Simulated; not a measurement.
# Electron bands of SrMoO₃

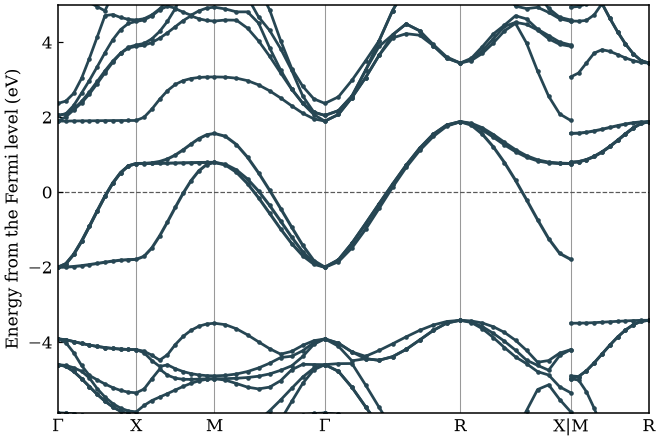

SrMoO₃ (space group Pm3̄m, No. 221); a = 3.952 Å. The bands below were computed with PBEsol (a plane-wave cutoff of 600 eV and 8 × 8 × 8 k-points). Dots are the computed points. Zero is the Fermi level.

There is no gap: three bands pass through the Fermi level on the path. The lowest of them runs from −2.00 eV at Γ to 1.88 eV at R. The run leaves out spin–orbit coupling, which splits some of these bands by up to a few tenths of an eV.

Cost of the run (SCF, optical response and bands, PBEsol, SrMoO3, 5 atoms, k-mesh 8×8×8, cutoff 600 eV, dense mesh 10×10×10): 36 s of wall time on 4 threads of Intel Xeon at 2.70GHz, shared host.
